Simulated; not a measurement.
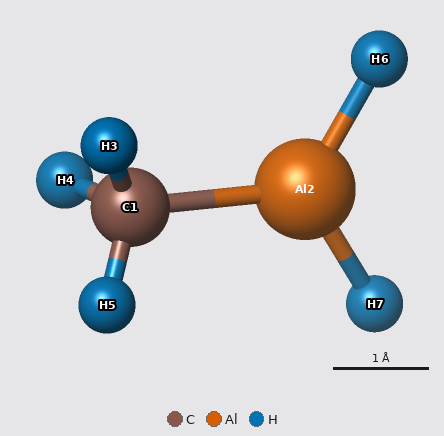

**Figure 1.** The structure (ball-and-stick view, seen at a tilt; atoms are numbered from 1 in the order of the input). Sticks mark near contacts. Bond lengths as drawn: Al–C 1.95 Å, Al–H 1.59 Å and C–H 1.09 to 1.10 Å.

**Run report: CH5Al (charge +1), single-point calculation**

The run: single-point calculation of CH5Al, charge +1, multiplicity 2. Method and program: UKS wB97X-V/def2-TZVPP.

The geometry is the cation at the geometry of the neutral molecule. The geometry comes from this level: PBE0-D4/def2-TZVP.

Input
```yaml
crystal:
  periodic: [false, false, false]
  atoms:
    - {symbol: C, position_ang: [-0.448469, -0.695645, -0.355495]}
    - {symbol: Al, position_ang: [0.562909, 0.778282, 0.424709]}
    - {symbol: H, position_ang: [-1.063053, -1.219627, 0.380849]}
    - {symbol: H, position_ang: [-1.134388, -0.306439, -1.118223]}
    - {symbol: H, position_ang: [0.193360, -1.425483, -0.855577]}
    - {symbol: H, position_ang: [0.016015, 1.549337, 1.703444]}
    - {symbol: H, position_ang: [1.934826, 1.251575, -0.225407]}
basis:
  gaussian: {orbitals: def2-TZVPP}
total_charge: 1
magnetization: {spin_polarized: true, initial_magnetization: 1}
hamiltonian: {xc: {name: wB97X-V}}
```

Hardware: 2 CPU threads, shared host.

What the program printed
```
Functional definition: wB97X-V
  name "wB97X-V"
  cite "Mardirossian & Head-Gordon, Phys. Chem. Chem. Phys. 16, 9904 (2014) doi:10.1039/C3CP54374A"
  cite "Becke, J. Chem. Phys. 107, 8554 (1997) doi:10.1063/1.475007"
  cite "Vydrov & Van Voorhis, J. Chem. Phys. 133, 244103 (2010) doi:10.1063/1.3521275"
  parameter omega = 0.3/bohr
  parameter cx = 0.167
  parameter cx1 = 0.603
  parameter cx2 = 1.194
  parameter css0 = 0.556
  parameter css1 = -0.257
  parameter cos0 = 1.219
  parameter cos1 = -1.850
  parameter b = 6.0
  parameter c = 0.01
  exchange = spin_sum(e_x_unif_sr(omega)*poly(b97_u_x, 1 - cx, cx1, cx2)) + cx*exact_x_sr(omega) + exact_x_lr(omega)
  correlation = spin_sum(e_c_pw_same_spin*poly(b97_u_same, css0, css1))
      + integral(e_c_pw_opposite_spin*poly(b97_u_opposite, cos0, cos1)) + vv10(b, c)
763 factors; their error is unknown
207 factors; integrals over basis functions are off by at most 1.5e-5 eV
mean field evaluation 1: about -7693.7590 eV, gradient 4.5e1 eV
mean field evaluation 2: about -7692.0050 eV, gradient 4.3e1 eV
mean field evaluation 4: about -7703.2332 eV, gradient 2.7e0 eV
mean field evaluation 8: about -7703.3159 eV, gradient 5.8e-2 eV
mean field evaluation 16: about -7703.3150 eV, gradient 1.0e-3 eV
mean field evaluation 32: about -7703.5857 eV, gradient 6.1e-1 eV
mean field -7703.73640018 eV, -283.1070909266 hartree, gradient 1.4e-5 eV, S^2 0.758625; 2 other end points of the search recorded, 0 dependent functions left out
reference -7703.73639828 eV, -283.1070908568 hartree; 12, 11 occupied and 131, 132 virtual orbitals, 763 factors
Total energy: -7703.73639828 eV, -283.1070908568 hartree
```

Results in brief

```json
{"quantity": "outcome", "value": "converged"}
{"quantity": "total energy", "value": "−7703.7364 eV"}
{"quantity": "⟨S²⟩", "value": "0.759"}
{"quantity": "SCF solution under orbital rotations", "value": "stable"}
{"quantity": "wall time", "value": "16 s (CPU time 30 s)"}
{"quantity": "peak memory", "value": "0.44 GiB"}
```
